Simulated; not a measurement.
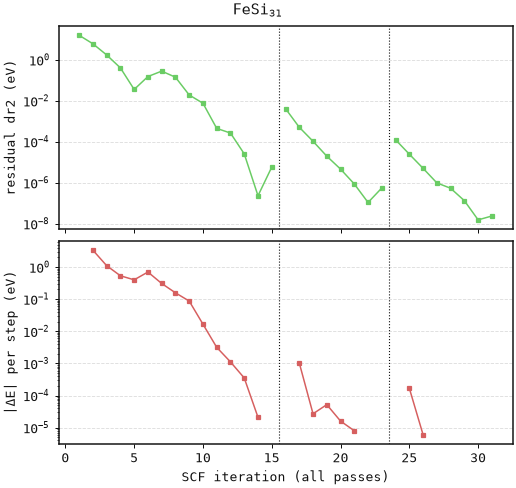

The plot shows the SCF iterations of a calculation: density residual dr2, step-to-step change of the Harris–Foulkes energy. Each stretch between dotted lines is the SCF of one geometry step of a relaxation. Energy differences below 3 × 10⁻⁶ eV aren't drawn. dr2 is the charge part; the magnetisation has a residual of its own.

FeSi31 (defect cell, 32 atoms in the cell, total charge −1), run with an electronic-structure code.

```
crystal:
  lattice:
    - [-5.433834161, 5.433834161, 5.433834161]
    - [5.433834161, -5.433834161, 5.433834161]
    - [5.433834161, 5.433834161, -5.433834161]
  atoms:
    - { symbol: Fe, position: [0.25, 0.5, 0.0], spin: 4.0 }
    - { symbol: Si, position: [0.25, 0.748036115, 0.7509025177] }
    - { symbol: Si, position: [0.25, 0.0, 0.5] }
    - { symbol: Si, position: [0.498036115, 0.2509025177, 0.0] }
    - { symbol: Si, position: [0.25, 0.2509025177, 0.248036115] }
    - { symbol: Si, position: [0.498036115, 0.5, 0.7509025177] }
    - { symbol: Si, position: [0.4990974823, 0.7490974823, 0.4971335973] }
    - { symbol: Si, position: [0.75, 0.0, 0.0] }
    - { symbol: Si, position: [0.4990974823, -0.0028664027, 0.2490974823] }
    - { symbol: Si, position: [0.7528664027, 0.251963885, 0.751963885] }
    - { symbol: Si, position: [0.75, 0.5, 0.5] }
    - { symbol: Si, position: [0.0009025177, 0.748036115, 0.0] }
    - { symbol: Si, position: [0.7471335973, 0.7490974823, 0.2490974823] }
    - { symbol: Si, position: [0.001963885, 0.0028664027, 0.751963885] }
    - { symbol: Si, position: [0.001963885, 0.251963885, 0.5028664027] }
    - { symbol: Si, position: [0.0009025177, 0.5, 0.248036115] }
    - { symbol: Si, position: [0.0123603732, 0.2623603732, 0.7623603732] }
    - { symbol: Si, position: [0.0006891734, 0.5, 0.4994200695] }
    - { symbol: Si, position: [-0.0012691039, 0.7493108266, 0.2493108266] }
    - { symbol: Si, position: [0.25, -0.0005799305, 0.7506891734] }
    - { symbol: Si, position: [0.0006891734, -0.0005799305, 0.0] }
    - { symbol: Si, position: [0.25, 0.2506891734, 0.4994200695] }
    - { symbol: Si, position: [0.25, 0.5, 0.2376396268] }
    - { symbol: Si, position: [0.4993108266, 0.7493108266, 0.7487308961] }
    - { symbol: Si, position: [0.25, 0.7376396268, 0.0] }
    - { symbol: Si, position: [0.5012691039, 0.0005799305, 0.5005799305] }
    - { symbol: Si, position: [0.4993108266, 0.2487308961, 0.2493108266] }
    - { symbol: Si, position: [0.7494200695, 0.5, 0.7506891734] }
    - { symbol: Si, position: [0.4876396268, 0.5, 0.0] }
    - { symbol: Si, position: [0.7505799305, 0.7512691039, 0.5005799305] }
    - { symbol: Si, position: [0.7505799305, 0.0005799305, 0.2512691039] }
    - { symbol: Si, position: [0.7494200695, 0.2506891734, 0.0] }
  host:
    lattice:
      - [0.0, 2.7169170805, 2.7169170805]
      - [2.7169170805, 0.0, 2.7169170805]
      - [2.7169170805, 2.7169170805, 0.0]
    atoms:
      - { symbol: Si, position: [0.25, 0.25, 0.25] }
      - { symbol: Si, position: [0.0, 0.0, 0.0] }
total_charge: -1
basis:
  ecutwfc: "250 eV"
  xc_grid: 2
kpoints:
  mp_grid: { grid: [3, 3, 3], shift: [0.0, 0.0, 0.0] }
hamiltonian:
  xc: pbesol
scf:
  occupations: { method: gaussian, width: 0.02 }
output:
  forces: true
  eigenvalues: true
magnetization:
  spin_polarized: true
relax:
  adjacent_minimum: "off"
  f_tol: 0.025
  max_steps: 45
```

Command:
```bash
dft run input.yaml --threads 4 --pin off --max-ram 10240MiB --backend cpu --events-out ev --progress --plain --runs-dir out
```

Q: Did the calculation converge?

A: It converged, after 31 iterations in all. There are 3 passes, of 15, 8 and 8 iterations. In pass 1 (steps counted along the axis), the residual falls unevenly and jumps up by a factor of two or more twice on the way down, most sharply at step 15 (by a factor of about 25). The first pass is the longest because it starts from scratch; later ones start from the previous geometry's density. The relaxation met its thresholds.

Q: Is anything amiss with this input?

A: The cutoff lies under the one recommended for these potentials, so the energies aren't converged.

Cost: a run of the calculation behind this (32 atoms in its input) took 38 s of wall time on 4 threads of Arm Neoverse V2, with a peak memory of 1 GiB. The machine was shared, so the time is rough. The program was a development build.
